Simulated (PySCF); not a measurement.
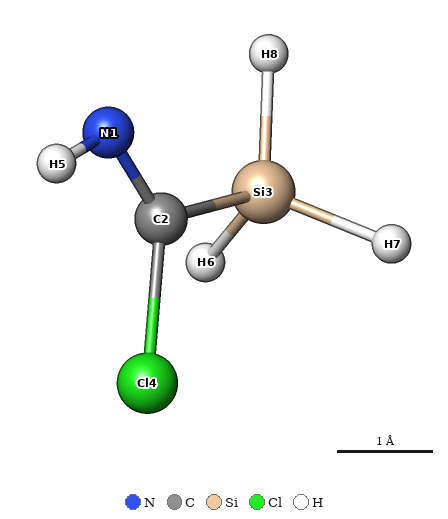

The structure as given in the input (ball-and-stick view, seen at a tilt; atoms are numbered from 1 in the order of the input).

CH4ClNSi (charge +1): single-point calculation

System: CH4ClNSi, charge +1, multiplicity 2.
Method: PBE/ccECP-cc-pVDZ, UKS, core potentials ccecp (PySCF 2.14.0).

The geometry is that of the parent species in another charge or spin state. The geometry comes from this level: PBE0-D4/def2-TZVP.

What the program printed
```
PySCF version 2.14.0

[INPUT] num. atoms = 8
[INPUT] num. electrons = 23
[INPUT] charge = 1
[INPUT] spin (= nelec alpha-beta = 2S) = 1
[INPUT] symmetry False subgroup None
[INPUT] Mole.unit = bohr
[INPUT] Symbol           X                Y                Z      unit          X                Y                Z       unit  Magmom
[INPUT]  1 N     -0.133999840881   1.454700215161  -0.961900233251 AA   -0.253223000000   2.748985000000  -1.817728000000 Bohr   0.0
[INPUT]  2 C     -0.418499797256   0.335399924762  -0.490000105287 AA   -0.790850000000   0.633814000000  -0.925966000000 Bohr   0.0
[INPUT]  3 Si     0.653399973652  -0.598299925742   0.760300120384 AA    1.234747000000  -1.130623000000   1.436759000000 Bohr   0.0
[INPUT]  4 Cl    -1.899100061828  -0.560599753704  -0.931300031853 AA   -3.588779000000  -1.059380000000  -1.759902000000 Bohr   0.0
[INPUT]  5 H     -0.820599863569   1.817499877550  -1.623899865758 AA   -1.550709000000   3.434577000000  -3.068726000000 Bohr   0.0
[INPUT]  6 H      1.022600034407  -1.900499735551   0.155699810769 AA    1.932434000000  -3.591424000000   0.294230000000 Bohr   0.0
[INPUT]  7 H     -0.163499882858  -0.822600153426   1.976900224555 AA   -0.308970000000  -1.554489000000   3.735800000000 Bohr   0.0
[INPUT]  8 H      1.851900100500   0.217299742361   1.058399931080 AA    3.499584000000   0.410637000000   2.000086000000 Bohr   0.0

nuclear repulsion = 55.3723245626117
number of shells = 32
number of NR pGTOs = 236
number of NR cGTOs = 72
basis = ccecp-cc-pvdz
ecp = {'N': 'ccecp', 'C': 'ccecp', 'Si': 'ccecp', 'Cl': 'ccecp', 'H': 'ccecp'}

******** <class 'pyscf.dft.uks.UKS'> ********
method = UKS
initial guess = minao
damping factor = 0
level_shift factor = 0
DIIS = <class 'pyscf.scf.diis.CDIIS'>
diis_start_cycle = 1
diis_space = 8
diis_damp = 0
SCF conv_tol = 1e-10
SCF conv_tol_grad = None
SCF max_cycles = 50
direct_scf = True
direct_scf_tol = 1e-13
number electrons alpha = 12  beta = 11
XC library pyscf.dft.libxc version 7.0.0
    S. Lehtola, C. Steigemann, M. J.T. Oliveira, and M. A.L. Marques.,  SoftwareX 7, 1–5 (2018)
XC functionals = pbe
    J. P. Perdew, K. Burke, and M. Ernzerhof.,  Phys. Rev. Lett. 77, 3865 (1996)
    J. P. Perdew, K. Burke, and M. Ernzerhof.,  Phys. Rev. Lett. 78, 1396 (1997)
    J. P. Perdew, K. Burke, and M. Ernzerhof.,  Phys. Rev. Lett. 77, 3865 (1996)
    J. P. Perdew, K. Burke, and M. Ernzerhof.,  Phys. Rev. Lett. 78, 1396 (1997)
radial grids:
    Treutler-Ahlrichs [JCP 102, 346 (1995); DOI:10.1063/1.469408] (M4) radial grids

becke partition: Becke, JCP 88, 2547 (1988); DOI:10.1063/1.454033
pruning grids: <function nwchem_prune>
grids dens level: 4
symmetrized grids: False
atomic radii adjust function: <function treutler_atomic_radii_adjust>
small_rho_cutoff = 0
Set gradient conv threshold to 1e-05
tot grids = 176928
init E= -36.4110315937524
  alpha nocc = 12  HOMO = -0.31888908520028  LUMO = -0.144000822131825
  beta  nocc = 11  HOMO = -0.324644219538287  LUMO = -0.31888908520028

WARN: HOMO -0.31888908520028 >= LUMO -0.31888908520028

cycle= 1 E= -36.2349422933377  delta_E= 0.176  |g|= 0.498  |ddm|= 3.41
  alpha nocc = 12  HOMO = -0.396786745519705  LUMO = -0.240056044470081
  beta  nocc = 11  HOMO = -0.452545813103091  LUMO = -0.388264637997499
  HOMO = -0.39678674552  LUMO = -0.388264637997  gap/eV = 0.23190
cycle= 2 E= -34.5562695808067  delta_E= 1.68  |g|= 1.61  |ddm|= 2.84
  alpha nocc = 12  HOMO = -0.479127520002849  LUMO = -0.294152235525535
  beta  nocc = 11  HOMO = -0.479583768061665  LUMO = -0.478549044421081

WARN: HOMO -0.479127520002849 >= LUMO -0.478549044421081

cycle= 3 E= -36.2096762109853  delta_E= -1.65  |g|= 0.406  |ddm|= 2.45
  alpha nocc = 12  HOMO = -0.460601066544331  LUMO = -0.283489170284858
  beta  nocc = 11  HOMO = -0.483839765757799  LUMO = -0.449741481154074
  HOMO = -0.460601066544  LUMO = -0.449741481154  gap/eV = 0.29550
cycle= 4 E= -36.3119368981865  delta_E= -0.102  |g|= 0.411  |ddm|= 1.57
  alpha nocc = 12  HOMO = -0.512668479037748  LUMO = -0.312252242960784
  beta  nocc = 11  HOMO = -0.502566181842046  LUMO = -0.478937718910302
  HOMO = -0.502566181842  LUMO = -0.47893771891  gap/eV = 0.64296
cycle= 5 E= -36.3888698471949  delta_E= -0.0769  |g|= 0.222  |ddm|= 0.35
  alpha nocc = 12  HOMO = -0.508891678318914  LUMO = -0.310072025119398
  beta  nocc = 11  HOMO = -0.499448699098591  LUMO = -0.481878018024589
  HOMO = -0.499448699099  LUMO = -0.481878018025  gap/eV = 0.47812
cycle= 6 E= -36.4105457470666  delta_E= -0.0217  |g|= 0.112  |ddm|= 0.183
  alpha nocc = 12  HOMO = -0.503230820413563  LUMO = -0.331047182114113
  beta  nocc = 11  HOMO = -0.50353841400098  LUMO = -0.49691411213501
  HOMO = -0.503230820414  LUMO = -0.496914112135  gap/eV = 0.17189
cycle= 7 E= -36.3857642071635  delta_E= 0.0248  |g|= 0.185  |ddm|= 0.906
  alpha nocc = 12  HOMO = -0.509228773716075  LUMO = -0.323801647148994
  beta  nocc = 11  HOMO = -0.503659013739201  LUMO = -0.493138475966758
  HOMO = -0.503659013739  LUMO = -0.493138475967  gap/eV = 0.28628
cycle= 8 E= -36.4191521277719  delta_E= -0.0334  |g|= 0.0194  |ddm|= 0.725
  alpha nocc = 12  HOMO = -0.50603311068318  LUMO = -0.323551810035162
  beta  nocc = 11  HOMO = -0.501808389025752  LUMO = -0.493542547741255
  HOMO = -0.501808389026  LUMO = -0.493542547741  gap/eV = 0.22492
cycle= 9 E= -36.4194627934641  delta_E= -0.000311  |g|= 0.0065  |ddm|= 0.0675
  alpha nocc = 12  HOMO = -0.505576185652796  LUMO = -0.323180973376357
  beta  nocc = 11  HOMO = -0.501914274657431  LUMO = -0.493378431493585
  HOMO = -0.501914274657  LUMO = -0.493378431494  gap/eV = 0.23227
cycle= 10 E= -36.4194903019242  delta_E= -2.75e-05  |g|= 0.00478  |ddm|= 0.0173
  alpha nocc = 12  HOMO = -0.505737132973732  LUMO = -0.322886135564495
  beta  nocc = 11  HOMO = -0.502087483267527  LUMO = -0.49314125983309
  HOMO = -0.502087483268  LUMO = -0.493141259833  gap/eV = 0.24344
cycle= 11 E= -36.4195071329566  delta_E= -1.68e-05  |g|= 0.000763  |ddm|= 0.016
  alpha nocc = 12  HOMO = -0.505725670069662  LUMO = -0.322886868639171
  beta  nocc = 11  HOMO = -0.502104070598854  LUMO = -0.493107136438687
  HOMO = -0.502104070599  LUMO = -0.493107136439  gap/eV = 0.24482
cycle= 12 E= -36.4195074522504  delta_E= -3.19e-07  |g|= 0.000302  |ddm|= 0.00389
  alpha nocc = 12  HOMO = -0.505716314333901  LUMO = -0.322869293827413
  beta  nocc = 11  HOMO = -0.502097555400111  LUMO = -0.493093156463765
  HOMO = -0.5020975554  LUMO = -0.493093156464  gap/eV = 0.24502
cycle= 13 E= -36.4195075473257  delta_E= -9.51e-08  |g|= 0.000136  |ddm|= 0.00191
  alpha nocc = 12  HOMO = -0.505719229999212  LUMO = -0.322870956147379
  beta  nocc = 11  HOMO = -0.502101542739522  LUMO = -0.493092042366394
  HOMO = -0.50210154274  LUMO = -0.493092042366  gap/eV = 0.24516
cycle= 14 E= -36.4195075689902  delta_E= -2.17e-08  |g|= 3.95e-05  |ddm|= 0.000713
  alpha nocc = 12  HOMO = -0.505722052868453  LUMO = -0.322873620537761
  beta  nocc = 11  HOMO = -0.50210358927019  LUMO = -0.49309348154759
  HOMO = -0.50210358927  LUMO = -0.493093481548  gap/eV = 0.24518
cycle= 15 E= -36.4195075708072  delta_E= -1.82e-09  |g|= 2e-05  |ddm|= 0.000178
  alpha nocc = 12  HOMO = -0.505719810851855  LUMO = -0.322874219745455
  beta  nocc = 11  HOMO = -0.502101764748224  LUMO = -0.493092238987386
  HOMO = -0.502101764748  LUMO = -0.493092238987  gap/eV = 0.24516
cycle= 16 E= -36.4195075714508  delta_E= -6.44e-10  |g|= 9.33e-06  |ddm|= 9.63e-05
  alpha nocc = 12  HOMO = -0.505719637194837  LUMO = -0.322875381038853
  beta  nocc = 11  HOMO = -0.50210174544092  LUMO = -0.493092077952607
  HOMO = -0.502101745441  LUMO = -0.493092077953  gap/eV = 0.24517
cycle= 17 E= -36.4195075715175  delta_E= -6.67e-11  |g|= 6.79e-06  |ddm|= 4.7e-05
  alpha nocc = 12  HOMO = -0.505719565886063  LUMO = -0.322875298680846
  beta  nocc = 11  HOMO = -0.502101777329682  LUMO = -0.493092989516594
  HOMO = -0.50210177733  LUMO = -0.493092989517  gap/eV = 0.24514
```

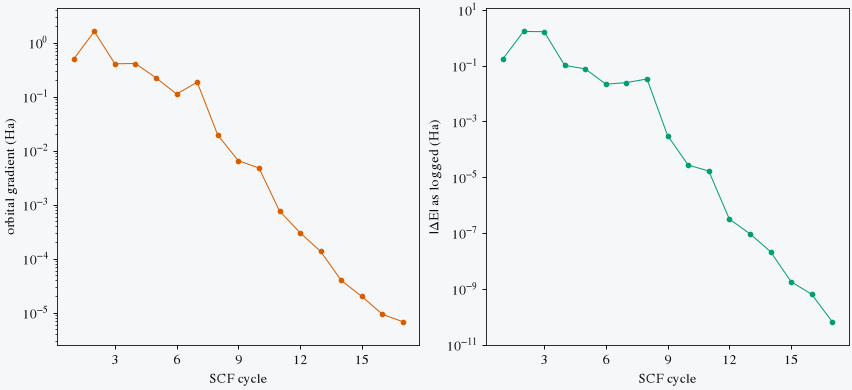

Convergence of the self-consistent field: orbital gradient and size of the energy change against the SCF cycle. The residual comes down, with one marked jump up, by a factor of about 3, at step 2.

```
Extra cycle  E= -36.4195075712463  delta_E= 2.71e-10  |g|= 2.2e-05  |ddm|= 5.74e-05
converged SCF energy = -36.4195075712463  <S^2> = 0.75513471  2S+1 = 2.0051281
Final energy -36.41950757124627
```

The run was set up as follows.

Input (calc.py)
```python
from pyscf import gto, dft

mol = gto.M(
    atom='''
N     -0.253223     2.748985    -1.817728
C     -0.790850     0.633814    -0.925966
Si     1.234747    -1.130623     1.436759
Cl    -3.588779    -1.059380    -1.759902
H     -1.550709     3.434577    -3.068726
H      1.932434    -3.591424     0.294230
H     -0.308970    -1.554489     3.735800
H      3.499584     0.410637     2.000086
''',
    ecp={'N': 'ccecp', 'C': 'ccecp', 'Si': 'ccecp', 'Cl': 'ccecp', 'H': 'ccecp'},
    unit='bohr',
    charge=1,
    spin=1,
    verbose=4,
    basis='ccecp-cc-pvdz',
    max_memory=1860,
)

ks = dft.UKS(mol, xc='pbe')
ks.conv_tol = 1e-10
ks.grids.level = 4
ks.kernel()
if not ks.converged:
    ks = ks.newton().run(ks.mo_coeff, ks.mo_occ)

etot = ks.e_tot
print('Final energy', etot)
```

Launch command:
```bash
OMP_NUM_THREADS=1 python calc.py
```

Key numbers

- outcome: converged
- total energy: −36.419508 hartree
- basis functions: 72
- ⟨S²⟩: 0.755
- hardware: 1 thread of Arm Neoverse V1, 24 GiB of memory available, shared host
- wall time: 26 s
- peak memory: 0.36 GiB

Also noted for this run: dipole of an ion depends on the origin; the logged alpha LUMO, the gap or both are in doubt.
